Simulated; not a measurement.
## 19F NMR of paramagnetic KVF3

Aim: the shifts that the unpaired electrons of V give to the NMR lines of 19F and 39K in KVF3 at 320 K.

Program: an electronic-structure code. Level of theory: DFT, PBEsol+U, plane-wave PAW, default files (PAW set soft_2), collinear spin, scalar-relativistic. Results are calculated unless marked as measured.

**1. The starting structure**

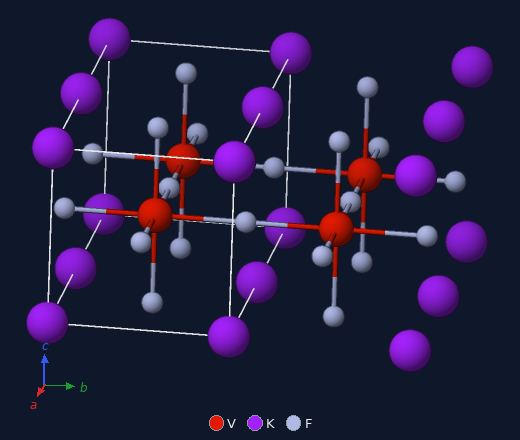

The cell as given, slightly off an axis (vanadium red, potassium purple, fluorine light blue). 1×2×1 cells are drawn. Some periodic images of atoms are drawn too.

The cell is an entry of the Crystallography Open Database; it need not be the form that is stable at ambient conditions. The run's cell holds 10 atoms, a multiple of the primitive cell, so that one ion can be reversed against another. The atoms were relaxed beforehand at this level of theory at fixed cell, with all moments parallel.

**2. Saturated spin state**

With all V moments parallel, the spin density at each nucleus is that of the fully magnetised paramagnet. A Hubbard U holds the open shell closer to the ion than the plain functional does, which changes how much spin reaches the ligands.

The input, input.yaml:

```yaml
crystal:
  lattice:
    - [8.262, 0.0, 0.0]
    - [0.0, 4.131, 0.0]
    - [0.0, 0.0, 4.131]
  atoms:
    - { symbol: V, position: [0.25, 0.5, 0.5], spin: 3.0 }
    - { symbol: V, position: [0.75, 0.5, 0.5], spin: 3.0 }
    - { symbol: K, position: [0.0, 0.0, 0.0] }
    - { symbol: K, position: [0.5, 0.0, 0.0] }
    - { symbol: F, position: [0.25, 0.0, 0.5] }
    - { symbol: F, position: [0.75, 0.0, 0.5] }
    - { symbol: F, position: [0.0, 0.5, 0.5] }
    - { symbol: F, position: [0.5, 0.5, 0.5] }
    - { symbol: F, position: [0.25, 0.5, 0.0] }
    - { symbol: F, position: [0.75, 0.5, 0.0] }
magnetization:
  spin_polarized: true
kpoints:
  mp_grid: { grid: [3, 6, 6] }
scf:
  lower_state_search: "off"
  occupations: { method: fermi_dirac, width: 0.02 }
hamiltonian:
  xc: pbesol
  hubbard: [{ species: V, l: d, u_eff: 3.25 }]
output:
  efg:
    contact_densities: true
    quadrupole_moments_barn: { V: -0.052, K: 0.0603 }
  forces: false
  write_density: true
  write_potential: true
  elf: true
  volumetric_format: npy
```

The run is started by

```console
$ dft run input.yaml --threads 4 --pin off --max-ram 8192MiB --backend cpu --events-out ev --progress --plain --runs-dir out
```

Numbers of over 12 decimals in the logs are rounded to 6 here.

Log:

```text
[a pick of lines, long numbers rounded; other set-up, energy and force rows are left out]
Functional definition: PBEsol
Crystal: 10 atoms, lattice volume = 140.992 Å³
Basis set: ecut = 420 eV, 2763 PW (Γ)
Symmetry: 32 space group operations
Magnetic group: BNS 221.92 (UNI 1594), of the structure as read, at distance tolerance 5.2e-5 Å
k-points: 20 of 108
Functional: x = pbesol(κ = 0.804, μ = 0.123457), c = pbesol(β = 0.046)
SCF iter   1: F=—  HF=-13629.818014 eV  |F-HF|=—  |Δ(HF+E_count)|=         —  Δρ=1.91e-1 (↑1.91e-1 ↓1.18e-1)  dr2=1.30e2  dr2_m=2.70e0  M=6.357 μB ∫|m|=7.867 μB  β_m=0.30  ethr=3.10e-3  ⟨swp⟩=7.3  Hψ=8624  notcnv=0  defer=8
preconditioner: auto → Kerker (q_TF=auto, 2.513 Å⁻¹)  [metal: Δε(μ)=0.022 eV  Ē_g=12.114 eV  σ=0.020 eV  W_gap=0.26  n_scr=38 (ndim 8)  ℏωp=25.4 eV  f_vac=0.000  D(μ)=13.51/eV (n_scr^D=174)]
SCF iter   2: F=—  HF=-13611.356083 eV  |F-HF|=—  |Δ(HF+E_count)|=    1.85e1  Δρ=4.19e-2 (↑4.19e-2 ↓2.46e-2)  dr2=5.44e0  dr2_m=3.98e-1  M=6.000 μB ∫|m|=6.453 μB  β_m=0.30  ethr=3.10e-3  ⟨swp⟩=4.0  Hψ=5957  notcnv=0  defer=207
SCF iter   3: F=—  HF=-13611.711956 eV  |F-HF|=—  |Δ(HF+E_count)|=   3.56e-1  Δρ=3.04e-2 (↑3.04e-2 ↓1.75e-2)  dr2=2.44e0  dr2_m=2.45e-1  M=6.000 μB ∫|m|=6.316 μB  β_m=0.30  ethr=3.10e-3  ⟨swp⟩=2.5  Hψ=3020  notcnv=0  defer=213
SCF iter   4: F=—  HF=-13612.146440 eV  |F-HF|=—  |Δ(HF+E_count)|=   4.34e-1  Δρ=2.30e-2 (↑2.30e-2 ↓1.36e-2)  dr2=1.44e0  dr2_m=1.43e-1  M=6.000 μB ∫|m|=6.246 μB  β_m=0.65  ethr=2.84e-3  ⟨swp⟩=2.4  Hψ=2627  notcnv=0  defer=242
SCF iter   5: F=—  HF=-13612.640138 eV  |F-HF|=—  |Δ(HF+E_count)|=   4.94e-1  Δρ=4.59e-3 (↑3.94e-3 ↓4.59e-3)  dr2=9.90e-2  dr2_m=2.04e-3  M=6.000 μB ∫|m|=6.110 μB  β_m=0.74  ethr=1.68e-3  ⟨swp⟩=3.9  Hψ=4282  notcnv=0  defer=241
SCF iter   6: F=—  HF=-13612.643949 eV  |F-HF|=—  |Δ(HF+E_count)|=   3.81e-3  Δρ=3.09e-3 (↑3.09e-3 ↓2.43e-3)  dr2=4.07e-2  dr2_m=4.56e-4  M=6.000 μB ∫|m|=6.103 μB  β_m=0.80  ethr=1.15e-4  ⟨swp⟩=3.2  Hψ=3620  notcnv=0  defer=210
SCF iter   7: F=—  HF=-13612.643064 eV  |F-HF|=—  |Δ(HF+E_count)|=   8.85e-4  Δρ=7.64e-4 (↑7.64e-4 ↓6.45e-4)  dr2=4.33e-3  dr2_m=6.12e-5  M=6.000 μB ∫|m|=6.103 μB  β_m=0.90  ethr=4.74e-5  ⟨swp⟩=3.5  Hψ=3819  notcnv=0  defer=211
SCF iter   8: F=—  HF=-13612.643801 eV  |F-HF|=—  |Δ(HF+E_count)|=   7.37e-4  Δρ=3.57e-4 (↑3.57e-4 ↓1.94e-4)  dr2=3.74e-4  dr2_m=2.44e-5  M=6.000 μB ∫|m|=6.102 μB  β_m=0.95  ethr=5.03e-6  ⟨swp⟩=2.7  Hψ=3882  notcnv=0  defer=211
SCF iter   9: F=—  HF=-13612.643824 eV  |F-HF|=—  |Δ(HF+E_count)|=   2.27e-5  Δρ=1.34e-4 (↑1.34e-4 ↓7.44e-5)  dr2=6.40e-5  dr2_m=3.47e-6  M=6.000 μB ∫|m|=6.103 μB  β_m=0.92  ethr=4.35e-7  ⟨swp⟩=2.0  Hψ=3996  notcnv=0  defer=211
SCF iter  10: F=—  HF=-13612.643817 eV  |F-HF|=—  |Δ(HF+E_count)|=   6.33e-6  Δρ=4.29e-5 (↑3.84e-5 ↓4.29e-5)  dr2=1.70e-5  dr2_m=2.38e-8  M=6.000 μB ∫|m|=6.103 μB  β_m=0.96  ethr=7.44e-8  ⟨swp⟩=2.0  Hψ=3732  notcnv=0  defer=213
SCF iter  11: F=—  HF=-13612.643818 eV  |F-HF|=—  |Δ(HF+E_count)|=   9.17e-7  Δρ=1.57e-5 (↑1.57e-5 ↓1.43e-5)  dr2=2.85e-6  dr2_m=1.25e-8  M=6.000 μB ∫|m|=6.103 μB  β_m=0.98  ethr=1.98e-8  ⟨swp⟩=2.6  Hψ=3556  notcnv=0  defer=213
SCF iter  12: F=—  HF=-13612.643819 eV  |F-HF|=—  |Δ(HF+E_count)|=   1.10e-6  Δρ=6.49e-6 (↑6.49e-6 ↓5.20e-6)  dr2=1.40e-7  dr2_m=7.60e-9  M=6.000 μB ∫|m|=6.103 μB  β_m=0.99  ethr=3.32e-9  ⟨swp⟩=2.1  Hψ=3222  notcnv=0  defer=213
SCF iter  13: F=-13612.643820 eV  HF=-13612.643820 eV  |F-HF|=2.99e-8  |Δ(HF+E_count)|=   4.00e-7  Δρ=1.79e-6 (↑1.79e-6 ↓1.61e-6)  dr2=1.10e-8  dr2_m=5.64e-10  M=6.000 μB ∫|m|=6.103 μB  ethr=1.16e-10  ⟨swp⟩=10.7  Hψ=7936  notcnv=0
SCF 1 converged in 13 iterations: F = -13612.643820 eV  dr2 = 1.10e-8
SCF converged after 13 iterations
Magnetization: 6.0000 μB (46.0000 up, 40.0000 down)
Absolute magnetization: 6.1093 μB (∫|ρ↑−ρ↓|, with the PAW one-centre terms)
Per-site moments (μB) at R_I (Å): [(2.226663, 0.85201875), (2.226663, 0.85201875), (0.00370466, 1.204936), (0.00370466, 1.204936), (0.021159, 0.85201875), (0.021159, 0.85201875), (0.021158, 0.85201875), (0.021158, 0.85201875), (0.021159, 0.85201875), (0.021159, 0.85201875)]
Free energy (F): -13612.643820 eV
Fermi energy:    8.612999 eV
--- PAW observables at the nuclei: V_zz in 10²¹ V/m², potentials from the cell's mean, atoms counted from 1 ---
  atom   1  V  V_zz =    +0.000032   η = 0.0000   by run symmetry: allowed   C_q = -0.0000 MHz
            electrostatic potential = -2689.109847 V   contact ρ = 65823.126196 e/Å³   contact ρ_s (e/Å³): all electrons -2.989934, valence +1.519700
  atom   2  V  V_zz =    +0.000032   η = 0.0000   by run symmetry: allowed   C_q = -0.0000 MHz
            electrostatic potential = -2689.109847 V   contact ρ = 65823.126196 e/Å³   contact ρ_s (e/Å³): all electrons -2.989934, valence +1.519700
  atom   3  K  V_zz =    -0.000007   η = 0.0000   by run symmetry: allowed   C_q = -0.0000 MHz
            electrostatic potential = -2065.848807 V   contact ρ = 34664.819534 e/Å³   contact ρ_s (e/Å³): all electrons -0.001145, valence +0.000533
  atom   4  K  V_zz =    -0.000007   η = 0.0000   by run symmetry: allowed   C_q = -0.0000 MHz
            electrostatic potential = -2065.848807 V   contact ρ = 34664.819534 e/Å³   contact ρ_s (e/Å³): all electrons -0.001145, valence +0.000533
  atom   5  F  V_zz =    +7.464400   η = 0.0000   by run symmetry: allowed
            electrostatic potential = -737.016638 V   contact ρ = 3108.334685 e/Å³   contact ρ_s (e/Å³): all electrons -0.125874, valence -0.092931
  atom   6  F  V_zz =    +7.464400   η = 0.0000   by run symmetry: allowed
            electrostatic potential = -737.016638 V   contact ρ = 3108.334685 e/Å³   contact ρ_s (e/Å³): all electrons -0.125874, valence -0.092931
  atom   7  F  V_zz =    +7.464401   η = 0.0000   by run symmetry: allowed
            electrostatic potential = -737.016920 V   contact ρ = 3108.334715 e/Å³   contact ρ_s (e/Å³): all electrons -0.125873, valence -0.092931
  atom   8  F  V_zz =    +7.464401   η = 0.0000   by run symmetry: allowed
            electrostatic potential = -737.016920 V   contact ρ = 3108.334715 e/Å³   contact ρ_s (e/Å³): all electrons -0.125873, valence -0.092931
  atom   9  F  V_zz =    +7.464400   η = 0.0000   by run symmetry: allowed
            electrostatic potential = -737.016638 V   contact ρ = 3108.334685 e/Å³   contact ρ_s (e/Å³): all electrons -0.125874, valence -0.092931
  atom  10  F  V_zz =    +7.464400   η = 0.0000   by run symmetry: allowed
            electrostatic potential = -737.016638 V   contact ρ = 3108.334685 e/Å³   contact ρ_s (e/Å³): all electrons -0.125874, valence -0.092931
--- Band table (eV; the first three rows and the last of 40) ---
  k-point 0 ↑: bands = ["-56.3179", "-56.3172", "-30.3897", "-30.3594", "-30.3594", "-30.3594", "-30.3588", "-30.3588", "-22.6268", "-22.6101", "-16.7921", "-16.6695", "-16.3287", "-16.3287", "-16.3246", "-16.3233", "-6.1875", "-6.1778", "-6.1778", "-6.1778", "-6.1494", "-6.1494", "0.4559", "1.0043", "1.0044", "1.0044", "1.1375", "1.1375", "1.6637", "1.7387", "1.7387", "2.1747", "2.3725", "2.3725", "2.3725", "2.4402", "2.4402", "2.5836", "2.5836", "2.5836", "6.0520", "6.0520", "6.0520", "6.1041", "6.9526", "6.9526", "9.6662", "10.6224", "10.6224", "10.6543", "11.2062", "12.3729", "12.9381", "12.9381", "13.4560", "13.7828"]
  k-point 1 ↑: bands = ["-56.3178", "-56.3172", "-30.3894", "-30.3669", "-30.3662", "-30.3592", "-30.3592", "-30.3586", "-22.6226", "-22.6085", "-16.7601", "-16.6270", "-16.3282", "-16.3277", "-16.3259", "-16.3237", "-6.2016", "-6.1803", "-6.1735", "-6.1707", "-6.1707", "-6.1400", "0.3750", "0.8751", "1.0245", "1.0246", "1.0670", "1.1180", "1.1756", "1.7037", "1.9674", "2.2316", "2.2316", "2.2567", "2.3061", "2.3153", "2.3217", "2.4763", "2.5225", "2.5225", "6.0649", "6.2945", "6.2945", "6.3344", "6.9544", "7.0774", "10.0853", "10.6314", "10.7994", "10.9439", "11.5188", "12.6770", "13.1364", "13.1746", "13.4672", "14.0075"]
  k-point 2 ↑: bands = ["-56.3175", "-56.3170", "-30.3890", "-30.3820", "-30.3813", "-30.3589", "-30.3589", "-30.3583", "-22.6143", "-22.6056", "-16.6988", "-16.5377", "-16.3312", "-16.3268", "-16.3256", "-16.3255", "-6.2296", "-6.2206", "-6.1852", "-6.1566", "-6.1566", "-6.1209", "0.1485", "0.6009", "0.6405", "0.9486", "1.0859", "1.0859", "1.2970", "1.6340", "1.8517", "1.8847", "1.9116", "1.9116", "2.0730", "2.1623", "2.2232", "2.4627", "2.4627", "2.8043", "6.0910", "6.7415", "6.7415", "6.7596", "6.9582", "7.3472", "10.6472", "10.8532", "10.8868", "11.7405", "12.2928", "13.4843", "13.5336", "13.5485", "13.5576", "14.5371"]
  k-point 19 ↓: bands = ["-53.6848", "-53.6847", "-27.8072", "-27.8072", "-27.8068", "-27.8068", "-27.7948", "-27.7713", "-22.5908", "-22.5888", "-16.3919", "-16.2974", "-16.2594", "-16.2594", "-16.2533", "-16.2533", "-6.2872", "-6.2872", "-6.2558", "-6.2556", "-6.2556", "-6.1586", "0.0062", "0.1858", "1.0788", "1.0821", "1.1386", "1.1646", "1.3125", "1.4066", "1.4868", "1.4868", "1.7384", "1.7384", "2.5457", "2.5457", "2.8671", "2.8671", "2.9777", "2.9858", "12.6568", "12.6568", "12.7207", "12.8831", "12.8831", "13.0352", "13.1019", "13.2708", "13.7983", "13.7983", "13.9573", "13.9622", "14.1051", "14.1078", "14.5074", "14.5074"]
Occupation matrices written to <dir>
```

Wall time 8 s (4 threads of Arm Neoverse V2, shared host); peak memory 0.8 GiB.

The cell holds 6.00 μB on 2 V, so S = 1.50. The contact field is B = (2μ₀/3) μB ρ_s, 7.769 T for 1 e/Å³, and A_iso = γB/(2πS) sums over all ions. The valence part leaves out the polarisation of the shells that the files keep in the core (H has none; for Li and Na most or all inner electrons count as valence):

```csv
site,atom,atoms in cell,links to V,field (T),valence part (T),A_iso (MHz)
F,5,6,bonded to 2 V at 2.07 Å,-0.978,-0.722,-26.1
K,3,2,8 V through links of 90° (24),-0.00889,0.00414,-0.0118
```

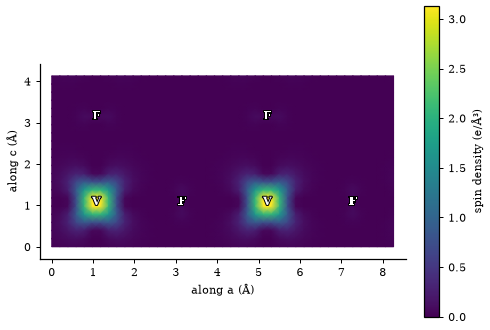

Spin density in the ac plane at fractional y = 0.500, with atoms of V and F within 0.2 Å of it. The map starts off the cell's origin, so that atoms lie inside it.

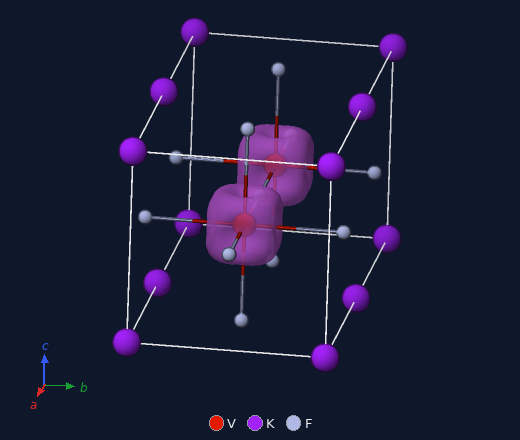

Surface of spin density = 0.26 e/Å³, which holds about 70 % of the integral of its size.

**3. Spin flips**

Above the ordering point the moments are not free: their couplings set the Weiss constant, which scales every shift. Reversing one ion measures these couplings, and shows at once how much of each shift that ion sends.

Changes to input.yaml since step 2:

```diff
@@ -6,4 +6,4 @@
   atoms:
-    - { symbol: V, position: [0.25, 0.5, 0.5], spin: 3.0 }
-    - { symbol: V, position: [0.75, 0.5, 0.5], spin: 3.0 }
+    - { symbol: V, position: [0.25, 0.5, 0.5], spin: -2.2 }
+    - { symbol: V, position: [0.75, 0.5, 0.5], spin: 2.2 }
     - { symbol: K, position: [0.0, 0.0, 0.0] }
@@ -31,5 +31 @@
   forces: false
-  write_density: true
-  write_potential: true
-  elf: true
-  volumetric_format: npy
```

Log:

```text
[a pick of lines, long numbers rounded; other set-up, energy and force rows are left out]
[...]
atom   1  V  V_zz =    +0.010442   η = 0.0000   by run symmetry: allowed   C_q = -0.0131 MHz
[...]
atom   2  V  V_zz =    +0.010442   η = 0.0000   by run symmetry: allowed   C_q = -0.0131 MHz
[...]
atom   3  K  V_zz =    -0.008201   η = 0.0000   by run symmetry: allowed   C_q = -0.0120 MHz
[...]
atom   4  K  V_zz =    -0.008201   η = 0.0000   by run symmetry: allowed   C_q = -0.0120 MHz
[...]
atom   5  F  V_zz =    +7.475139   η = 0.0029   by run symmetry: allowed
[...]
atom   6  F  V_zz =    +7.475139   η = 0.0029   by run symmetry: allowed
[...]
atom   7  F  V_zz =    +7.417515   η = 0.0000   by run symmetry: allowed
[...]
atom   8  F  V_zz =    +7.417515   η = 0.0000   by run symmetry: allowed
[...]
atom   9  F  V_zz =    +7.475139   η = 0.0029   by run symmetry: allowed
[...]
atom  10  F  V_zz =    +7.475139   η = 0.0029   by run symmetry: allowed
[...]
Occupation matrices written to <dir>
```

The job ended after 4.7 s (4 threads; peak memory 0.74 GiB).

(Part 1 of 2 ends here.)

[Logs are printed without paths, hosts, clocks, repeated set-up lines and the standing remarks that a program may print on its own settings, such as how far it seeks lower states.]

[Hosts, paths, dates, database ids (printed as entryN), source tags and the programs' standing remarks are cut or masked in the printed files.]
